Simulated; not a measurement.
**H (I4/mmm, 2 atoms in the cell): phonons and vibrational spectra**

How does H (I4/mmm, 2 atoms in the cell) vibrate, and is this structure a minimum?

Calculated with an electronic-structure code; DFT PBEsol, scalar-relativistic, plane waves, PAW.

## 1. Starting point

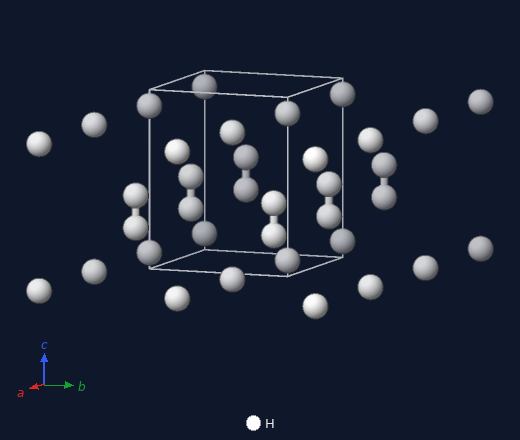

The cell as given, slightly off an axis (hydrogen white). 3×2×1 cells are drawn. This picture shows the conventional cell, with its axes. Bonds to atoms that aren't drawn are left out. Some periodic images of atoms are drawn too.

## 2. Rough relaxation

The start is far from rest, so a relaxation with loose tolerances brings it close first.

Contents of input.yaml:

```yaml
crystal:
  lattice:
    - [-1.69153447, 1.69153447, 2.05847399]
    - [1.69153447, -1.69153447, 2.05847399]
    - [1.69153447, 1.69153447, -2.05847399]
  atoms:
    - { symbol: H, position: [0.90986229, 0.90986229, 0.0] }
    - { symbol: H, position: [0.09013771, 0.09013771, 0.0] }
kpoints:
  mp_grid: { grid: [8, 8, 8] }
hamiltonian:
  xc: pbesol
scf:
  occupations: { method: gaussian, width: 0.1 }
output:
  forces: true
  stress: true
  eigenvalues: true
relax:
  adjacent_minimum: "off"
  f_tol: 0.05
  max_steps: 80
  cell: { stress_tol: 0.5 }
```

Launch:

```console
> dft run input.yaml --threads 4 --pin off --max-ram 7168MiB --backend cpu --events-out ev --progress --plain --runs-dir out
```

Numbers of over 12 decimals in the logs are rounded to 6 here.

What it wrote:

```text
The last accepted step is kept in <dir> (removed where the run ends without a failure and the disk answers)
Engine: dft, x86_64-unknown-linux-gnu
Pseudopotentials: kind: paw
Pseudopotential: H, paw, valence charge 1, recommended cutoff 420 eV (normal), H.paw
Functional definition: PBEsol
  exchange = pbesol_x
  correlation = pbesol_c
Crystal: 2 atoms, lattice volume = 23.560 Å³
[...]
--- Relaxed structure (2 steps of the walk, 2 accepted, 1 SCFs on fresh bases) ---
  F+E_penalty+E_count = -31.23130668 eV   max|allowed force component| = 4.364e-2 eV/Å   (the final SCF, on the basis selected at the relaxed cell)
  cell:  # Å, volume = 23.7281 Å³
    - [-1.694851, 1.694851, 2.065094]
    - [1.694851, -1.694851, 2.065094]
    - [1.694851, 1.694851, -2.065094]
  atoms:
    - { symbol: H, position: [0.908220, 0.908220, 0] }
    - { symbol: H, position: [0.091780, 0.091780, 0] }
[key lines of the parts left out:]
SCF converged after 3 iterations
Free energy (F): -31.231307 eV
Fermi energy:    -3.407915 eV
P = ⅓ Tr σ = 0.1948 GPa (1.948 kbar)
```

Wall time 0.5 s (4 threads of Intel Xeon 6975P-C (Granite Rapids), shared host); peak memory 0.31 GiB; 1.2 s of CPU time.

The steps of the relaxation:

```csv
step,energy less that of the first step (eV),largest force component (eV/Å),pressure (GPa),volume (Å³)
1,0.0000,0.6025,1.15,23.56
2,-0.0050,0.0438,0.19,23.73
3*,-0.0052,0.0436,0.19,23.73
```

Relaxation steps marked * repeat the geometry before them on a plane-wave basis chosen anew for their cell, so energy and pressure can jump there.

Forces are held to the 16 operations that the run works with; a distortion that breaks them can't arise in this run.

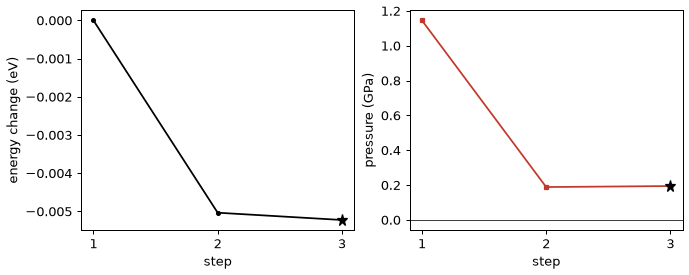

Energy and pressure along the relaxation. Stars mark steps on a basis chosen anew.

```csv
"conventional cell, symmetrised",before,after,change
a (Å),3.383,3.390,+0.2 %
b (Å),3.383,3.390,+0.2 %
c (Å),4.117,4.130,+0.3 %
volume (Å³/atom),11.78,11.86,+0.7 %
```

The relaxed structure:

```cif
data_structure
_symmetry_space_group_name_H-M 'P 1'
_symmetry_Int_Tables_number 1
_cell_length_a 3.1638
_cell_length_b 3.1638
_cell_length_c 3.1638
_cell_angle_alpha 115.217
_cell_angle_beta 115.217
_cell_angle_gamma 98.505
_cell_volume 23.73
loop_
_atom_site_label
_atom_site_type_symbol
_atom_site_fract_x
_atom_site_fract_y
_atom_site_fract_z
_atom_site_occupancy
H1 H 0.90822 0.90822 0.00000 1
H2 H 0.09178 0.09178 0.00000 1
```

This step gave:

```yaml
pressure: 0.1948 GPa
gap_on_the_k_mesh: 8.587 eV
volume_per_atom: 11.86 Å³
direct_gap_on_mesh: 9.425 eV
```

In this step the volume went from 11.78 to 11.86 Å³/atom.

## 3. Bringing the structure to rest

Harmonic phonons are second derivatives at a point where the forces vanish, and they are wanted at zero stress, so atoms and cell are relaxed first.

Contents of input.yaml:

```yaml
crystal:
  lattice:
    - [-1.6948509901, 1.6948509901, 2.0650944437]
    - [1.6948509901, -1.6948509901, 2.0650944437]
    - [1.6948509901, 1.6948509901, -2.0650944437]
  atoms:
    - { symbol: H, position: [0.9082202535, 0.9082202535, 0.0] }
    - { symbol: H, position: [0.0917797465, 0.0917797465, 0.0] }
kpoints:
  mp_grid: { grid: [10, 10, 10] }
hamiltonian:
  xc: pbesol
scf:
  occupations: { method: gaussian, width: 0.02 }
output:
  forces: true
  stress: true
  eigenvalues: true
  write_density: true
  write_potential: true
  elf: true
  volumetric_format: npy
relax:
  adjacent_minimum: "off"
  f_tol: 0.005
  max_steps: 80
  cell: { stress_tol: 0.05 }
```

What it wrote:

```text
[...]
Crystal: 2 atoms, lattice volume = 23.728 Å³
Basis set: ecut = 420 eV, 471 PW (Γ), exchange–correlation on 48×48×48 points (8 copies of the dense FFT grid, shifted against one another)
Bands: 5, of which v1, the nominal top of the filled ones, is band 1 counted from 1 (0 counted from 0)
Symmetry: 16 space group operations
[...]
k-points: 102 of 1000
[...]
SCF iter   1: F=—  HF=-31.231235 eV  |F-HF|=—  |Δ(HF+E_count)|=         —  Δρ=3.27e-3  dr2=1.70e-3  ethr=1.77e-3  ⟨swp⟩=3.5  Hψ=4508  notcnv=0
[...]
SCF iter   6: F=-31.231295 eV  HF=-31.231295 eV  |F-HF|=3.13e-13  |Δ(HF+E_count)|=  3.05e-10  Δρ=1.04e-7  dr2=1.52e-12  ethr=4.57e-12  ⟨swp⟩=3.0  Hψ=1531  notcnv=0
SCF 1 converged in 6 iterations: F = -31.231295 eV  dr2 = 1.52e-12
[...]
relax step   1: F+E_penalty+E_count = -31.23129491 eV  Δ(F+E_penalty+E_count) = +0.000e0 eV  max|allowed force component| = 4.360e-2 eV/Å  Δτ_max = 0.0000 Å  P = +0.194 GPa  Ω = 23.728 Å³  (6 SCF iters, accepted)
Crystal: 2 atoms, lattice volume = 23.882 Å³
Basis set: ecut = 420 eV, 479 PW (Γ), exchange–correlation on 48×48×48 points (8 copies of the dense FFT grid, shifted against one another)
[...]
SCF iter   3: F=-31.231273 eV  HF=-31.231273 eV  |F-HF|=7.49e-8  |Δ(HF+E_count)|=   1.09e-6  Δρ=2.22e-5  dr2=4.35e-8  ethr=1.00e-8  ⟨swp⟩=5.9  Hψ=3221  notcnv=0
SCF 2 converged in 3 iterations: F = -31.231273 eV  dr2 = 4.35e-8
[...]
relax step   2: F+E_penalty+E_count = -31.23127338 eV  Δ(F+E_penalty+E_count) = +2.153e-5 eV  max|allowed force component| = 1.750e-3 eV/Å  Δτ_max = 0.0004 Å  P = +0.109 GPa  Ω = 23.882 Å³  energy of the carried Pulay correction = -1.646e-4 eV  (3 SCF iters, dr2 threshold 2.00e-7 eV, accepted)
Crystal: 2 atoms, lattice volume = 24.427 Å³
[...]
SCF iter   5: F=-31.230975 eV  HF=-31.230975 eV  |F-HF|=2.02e-11  |Δ(HF+E_count)|=   1.20e-8  Δρ=1.43e-6  dr2=2.51e-10  ethr=1.88e-9  ⟨swp⟩=4.4  Hψ=1599  notcnv=0
SCF 3 converged in 5 iterations: F = -31.230975 eV  dr2 = 2.51e-10
relax step   3: F+E_penalty+E_count = -31.23097478 eV  Δ(F+E_penalty+E_count) = +2.986e-4 eV  max|allowed force component| = 4.647e-2 eV/Å  Δτ_max = 0.0030 Å  P = -0.012 GPa  Ω = 24.427 Å³  energy of the carried Pulay correction = -7.416e-4 eV  (5 SCF iters, dr2 threshold 5.67e-8 eV, accepted)
[... from here on, the SCF cycles and remarks between the steps are left out ...]
relax step   4: F+E_penalty+E_count = -31.23045930 eV  Δ(F+E_penalty+E_count) = +5.155e-4 eV  max|allowed force component| = 4.269e-2 eV/Å  Δτ_max = 0.0047 Å  P = -0.053 GPa  Ω = 25.116 Å³  energy of the carried Pulay correction = -1.451e-3 eV  (4 SCF iters, dr2 threshold 1.35e-7 eV, accepted)
relax step   5: F+E_penalty+E_count = -31.23021096 eV  Δ(F+E_penalty+E_count) = +2.483e-4 eV  max|allowed force component| = 1.344e-2 eV/Å  Δτ_max = 0.0024 Å  P = -0.025 GPa  Ω = 25.401 Å³  energy of the carried Pulay correction = -1.739e-3 eV  (4 SCF iters, dr2 threshold 1.14e-7 eV, accepted)
relax step   6: F+E_penalty+E_count = -31.23022493 eV  Δ(F+E_penalty+E_count) = -1.397e-5 eV  max|allowed force component| = 2.525e-3 eV/Å  Δτ_max = 0.0002 Å  P = -0.007 GPa  Ω = 25.391 Å³  energy of the carried Pulay correction = -1.729e-3 eV  (3 SCF iters, dr2 threshold 1.13e-8 eV, accepted)
relax step   7: F+E_penalty+E_count = -31.23229636 eV  Δ(F+E_penalty+E_count) = -2.071e-3 eV  max|allowed force component| = 2.461e-3 eV/Å  Δτ_max = 0.0000 Å  P = +0.058 GPa  Ω = 25.391 Å³  stress off target by 7.07e-2 GPa  SCF on the basis re-selected at this cell (its energy is not comparable with the rows above)  (5 SCF iters)
relax step   8: F+E_penalty+E_count = -31.23190547 eV  Δ(F+E_penalty+E_count) = +3.909e-4 eV  max|allowed force component| = 6.514e-4 eV/Å  Δτ_max = 0.0039 Å  P = +0.037 GPa  Ω = 25.958 Å³  energy of the carried Pulay correction = -5.797e-4 eV  (5 SCF iters, dr2 threshold 1.25e-8 eV, accepted)
relax step   9: F+E_penalty+E_count = -31.23101520 eV  Δ(F+E_penalty+E_count) = +8.903e-4 eV  max|allowed force component| = 1.061e-2 eV/Å  Δτ_max = 0.0062 Å  P = +0.018 GPa  Ω = 26.894 Å³  energy of the carried Pulay correction = -1.586e-3 eV  (6 SCF iters, accepted)
relax step  10: F+E_penalty+E_count = -31.23100669 eV  Δ(F+E_penalty+E_count) = +8.505e-6 eV  max|allowed force component| = 1.826e-3 eV/Å  Δτ_max = 0.0002 Å  P = -0.001 GPa  Ω = 26.903 Å³  energy of the carried Pulay correction = -1.597e-3 eV  (3 SCF iters, dr2 threshold 7.04e-9 eV, accepted)
[...]
SCF iter   5: F=-31.232737 eV  HF=-31.232737 eV  |F-HF|=8.73e-11  |Δ(HF+E_count)|=   1.88e-9  Δρ=1.57e-7  dr2=2.76e-12  ethr=1.00e-12  ⟨swp⟩=4.9  Hψ=1112  notcnv=0
SCF 11 converged in 5 iterations: F = -31.232737 eV  dr2 = 2.76e-12
relax step  11: F+E_penalty+E_count = -31.23273670 eV  Δ(F+E_penalty+E_count) = -1.730e-3 eV  max|allowed force component| = 1.607e-3 eV/Å  Δτ_max = 0.0000 Å  P = +0.024 GPa  Ω = 26.903 Å³  stress off target by 2.89e-2 GPa  SCF on the basis re-selected at this cell (its energy is not comparable with the rows above)  (5 SCF iters)
[...]
SCF converged after 5 iterations
Free energy (F): -31.232737 eV
[...]
Internal energy: -31.232737 eV  (E = F + TS)
E sigma→0 (E₀):  -31.232737 eV
Fermi energy:    -3.650080 eV
[...]
--- Forces (eV/Å), atoms counted from 1 ---
  atom   1  H     -0.00000000    -0.00000000     0.00160720
  atom   2  H      0.00000000     0.00000000    -0.00160720
  max |Σ_I F_I| component: 8.67e-19 eV/Å
--- Stress (GPa, compression-positive) ---
        0.020856       0.000000      -0.000000
        0.000000       0.020856       0.000000
        0.000000       0.000000       0.028852
  P = ⅓ Tr σ = 0.0235 GPa (0.235 kbar)
--- Band table (eV; the first three rows and the last of 102) ---
[...]
--- Relaxed structure (9 steps of the walk, 9 accepted, 2 SCFs on fresh bases) ---
[...]
cell:  # Å, volume = 26.9034 Å³
    - [-1.753863, 1.753863, 2.186534]
    - [1.753863, -1.753863, 2.186534]
    - [1.753863, 1.753863, -2.186534]
  atoms:
    - { symbol: H, position: [0.913180, 0.913180, 0] }
    - { symbol: H, position: [0.086820, 0.086820, 0] }
```

Wall time 2.5 s (4 threads); peak memory 0.35 GiB.

The steps of the relaxation:

```csv
step,energy less that of the first step (eV),largest force component (eV/Å),pressure (GPa),volume (Å³)
1,0.0000,0.0436,0.19,23.73
2,0.0000,0.0018,0.11,23.88
3,0.0003,0.0465,-0.01,24.43
4,0.0008,0.0427,-0.05,25.12
5,0.0011,0.0134,-0.02,25.40
6,0.0011,0.0025,-0.01,25.39
7*,-0.0010,0.0025,0.06,25.39
8,-0.0006,0.0007,0.04,25.96
9,0.0003,0.0106,0.02,26.89
10,0.0003,0.0018,0.00,26.90
11*,-0.0014,0.0016,0.02,26.90
```

Relaxation steps marked * repeat the geometry before them on a plane-wave basis chosen anew for their cell, so energy and pressure can jump there.

Forces are held to the 16 operations that the run works with; a distortion that breaks them can't arise in this run.

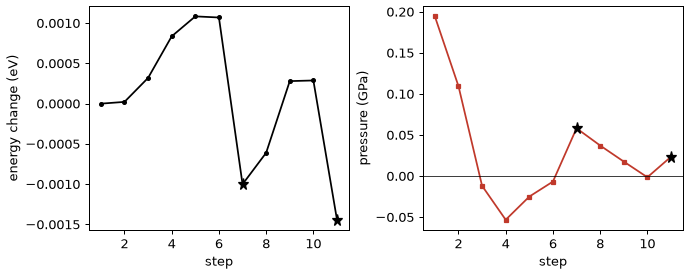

Energy and pressure along the relaxation. Stars mark steps on a basis chosen anew.

```csv
"conventional cell, symmetrised",before,after,change
a (Å),3.390,3.508,+3.5 %
b (Å),3.390,3.508,+3.5 %
c (Å),4.130,4.373,+5.9 %
volume (Å³/atom),11.86,13.45,+13.4 %
```

The atoms that moved most (Å, as changes of fractional coordinates times the final cell):

```csv
atom,dx,dy,dz,length
H1,0.000,0.000,0.022,0.022
H2,0.000,0.000,-0.022,0.022
```

Final coordinates:

```xyz
2
Lattice="-1.7539 1.7539 2.1865 1.7539 -1.7539 2.1865 1.7539 1.7539 -2.1865" Properties=species:S:1:pos:R:3 pbc="T T T"
H     0.0000    0.0000    3.9934
H     0.0000    0.0000    0.3797
```

This step gave:

* pressure: 0.02352 GPa
* gap on the k-mesh: 8.866 eV
* volume per atom: 13.45 Å³
* direct gap on mesh: 9.517 eV

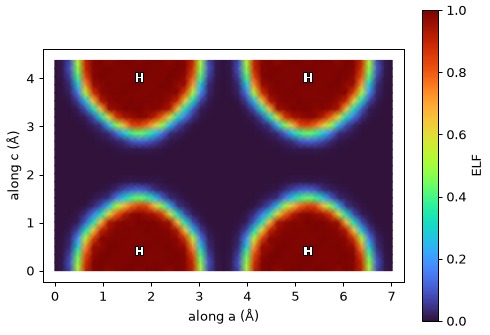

ELF in the ac plane of the conventional cell at fractional y = 0.000, with atoms of H within 0.2 Å of it. It is the smooth field of the valence electrons, not physical close to the nuclei. The map starts off the cell's origin, so that atoms lie inside it.

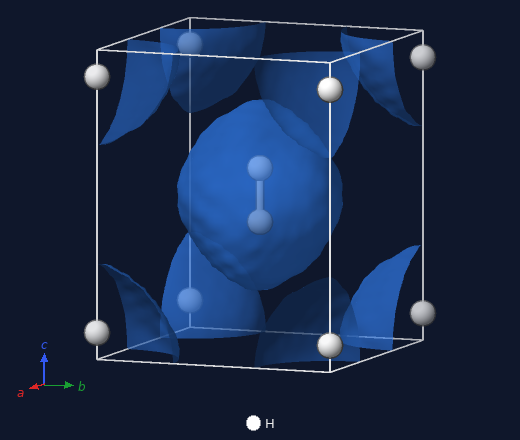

Surface of ELF = 0.85. Bonds to atoms that aren't drawn are left out.

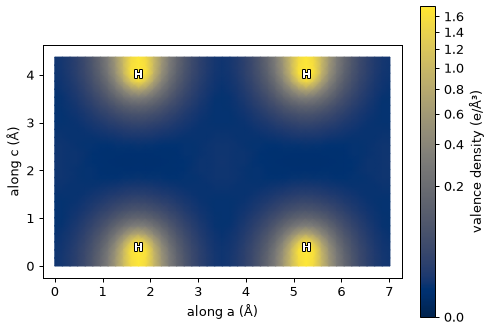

Valence density in the ac plane of the conventional cell at fractional y = 0.000, with atoms of H within 0.2 Å of it. It is the smooth field of the valence electrons, not physical close to the nuclei. The map starts off the cell's origin, so that atoms lie inside it. The colour scale is stretched toward low values.

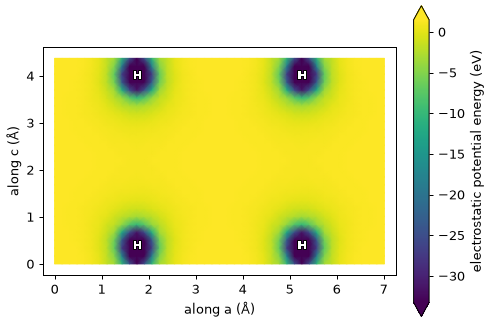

Electrostatic potential energy in the ac plane of the conventional cell at fractional y = 0.000, with atoms of H within 0.2 Å of it. With pseudopotentials it is smooth inside the atoms' cores, unlike the true potential. The map starts off the cell's origin, so that atoms lie inside it.

In this step the volume went from 11.86 to 13.45 Å³/atom.

## 4. Relaxation

The relaxation is repeated from its end on the same settings, as a check that it has come to rest.

input.yaml, the sections that differ from step 3:

```yaml
crystal:
  lattice:
    - [-1.7538633296, 1.7538633296, 2.1865338374]
    - [1.7538633296, -1.7538633296, 2.1865338374]
    - [1.7538633296, 1.7538633296, -2.1865338374]
  atoms:
    - { symbol: H, position: [0.9131797438, 0.9131797438, 0.0] }
    - { symbol: H, position: [0.0868202562, 0.0868202562, 0.0] }
# kpoints, hamiltonian, scf, output, relax: as in step 3
```

What it wrote:

```text
[...]
Crystal: 2 atoms, lattice volume = 26.903 Å³
Basis set: ecut = 420 eV, 527 PW (Γ), exchange–correlation on 48×48×48 points (8 copies of the dense FFT grid, shifted against one another)
Bands: 5, of which v1, the nominal top of the filled ones, is band 1 counted from 1 (0 counted from 0)
Symmetry: 16 space group operations
[...]
k-points: 102 of 1000
[...]
--- Relaxed structure (1 steps of the walk, 1 accepted, 1 SCFs on fresh bases) ---
[...]
cell:  # Å, volume = 26.9034 Å³
    - [-1.7538633296, 1.7538633296, 2.1865338374]
    - [1.7538633296, -1.7538633296, 2.1865338374]
    - [1.7538633296, 1.7538633296, -2.1865338374]
  atoms:
    - { symbol: H, position: [0.9131797438, 0.9131797438, 0.0] }
    - { symbol: H, position: [0.0868202562, 0.0868202562, 0.0] }
[key lines of the parts left out:]
SCF converged after 3 iterations
Free energy (F): -31.232737 eV
Fermi energy:    -3.650081 eV
P = ⅓ Tr σ = 0.0235 GPa (0.235 kbar)
```

Wall time 0.64 s (4 threads); peak memory 0.33 GiB.

Little changed from the start: no atom moved by 0.005 Å and no cell edge by 0.1 %.

Numbers from this step:

| Property | Result |
| --- | --- |
| pressure | 0.02353 GPa |
| gap on the k-mesh | 8.865 eV |

In this step the volume went from 13.45 to 13.45 Å³/atom.

## 5. Tight relaxation

Phonons need a cell at rest on their own settings, so the relaxation is repeated with tight tolerances on forces and stress on the k mesh and occupations of the first response run.

input.yaml, the sections that differ from step 4:

```yaml
kpoints:
  mp_grid: { grid: [12, 12, 12] }
scf:
  occupations: { method: fixed }
output:
  forces: true
  stress: true
  eigenvalues: true
relax:
  adjacent_minimum: "off"
  f_tol: 0.001
  max_steps: 60
  cell: { stress_tol: 0.01 }
# crystal, hamiltonian: as in step 4
```

What it wrote:

```text
[...]
Crystal: 2 atoms, lattice volume = 26.903 Å³
Basis set: ecut = 420 eV, 527 PW (Γ), exchange–correlation on 48×48×48 points (8 copies of the dense FFT grid, shifted against one another)
Bands: 5, of which v1, the nominal top of the filled ones, is band 1 counted from 1 (0 counted from 0)
Symmetry: 16 space group operations
[...]
k-points: 163 of 1728
[...]
P = ⅓ Tr σ = 0.0031 GPa (0.031 kbar)
--- Band table (eV; the first three rows and the last of 163) ---
[...]
--- Relaxed structure (9 steps of the walk, 9 accepted, 3 SCFs on fresh bases) ---
[...]
cell:  # Å, volume = 28.2967 Å³
    - [-1.776938, 1.776938, 2.240426]
    - [1.776938, -1.776938, 2.240426]
    - [1.776938, 1.776938, -2.240426]
  atoms:
    - { symbol: H, position: [0.915282, 0.915282, 0] }
    - { symbol: H, position: [0.084718, 0.084718, 0] }
[key lines of the parts left out:]
SCF converged after 6 iterations
Free energy (F): -31.232864 eV
Fermi energy:    -8.225410 eV
```

Run time: 3.5 s. Hardware: 4 threads; peak memory 0.34 GiB.

Step by step:

```csv
step,energy less that of the first step (eV),largest force component (eV/Å),pressure (GPa),volume (Å³)
1,0.0000,0.0016,0.02,26.90
2,0.0000,0.0001,0.02,26.94
3,0.0005,0.0044,0.01,27.45
4,0.0005,0.0003,0.00,27.46
5*,-0.0001,0.0004,0.02,27.46
6,0.0001,0.0001,0.01,27.61
7,0.0004,0.0014,0.00,27.97
8,0.0004,0.0000,0.00,27.97
9*,-0.0001,0.0001,0.01,27.97
10,0.0000,0.0000,0.01,28.05
11,0.0002,0.0006,0.00,28.30
12*,-0.0001,0.0006,0.00,28.30
```

Relaxation steps marked * repeat the geometry before them on a plane-wave basis chosen anew for their cell, so energy and pressure can jump there.

Forces are held to the 16 operations that the run works with; a distortion that breaks them can't arise in this run.

```csv
"conventional cell, symmetrised",before,after,change
a (Å),3.508,3.554,+1.3 %
b (Å),3.508,3.554,+1.3 %
c (Å),4.373,4.481,+2.5 %
volume (Å³/atom),13.45,14.15,+5.2 %
```

The relaxed structure:

```cif
data_structure
_symmetry_space_group_name_H-M 'P 1'
_symmetry_Int_Tables_number 1
_cell_length_a 3.3667
_cell_length_b 3.3667
_cell_length_c 3.3667
_cell_angle_alpha 116.286
_cell_angle_beta 116.286
_cell_angle_gamma 96.563
_cell_volume 28.30
loop_
_atom_site_label
_atom_site_type_symbol
_atom_site_fract_x
_atom_site_fract_y
_atom_site_fract_z
_atom_site_occupancy
H1 H 0.91528 0.91528 0.00000 1
H2 H 0.08472 0.08472 0.00000 1
```

This step gave:

* pressure: 0.003145 GPa
* gap on the k-mesh: 8.972 eV
* volume per atom: 14.15 Å³
* direct gap on mesh: 9.555 eV

The largest force component left is 0.64 meV/Å and the pressure is 0.003 GPa, within the tolerances set. The cell now holds 14.15 Å³/atom.

[end of part 1 of 3]

[Logs are printed without paths, hosts, clocks, repeated set-up lines and the standing remarks that a program may print on its own settings, such as how far it seeks lower states.]

[Hosts, paths, dates, database ids (printed as entryN), source tags and the programs' standing remarks are cut or masked in the printed files.]
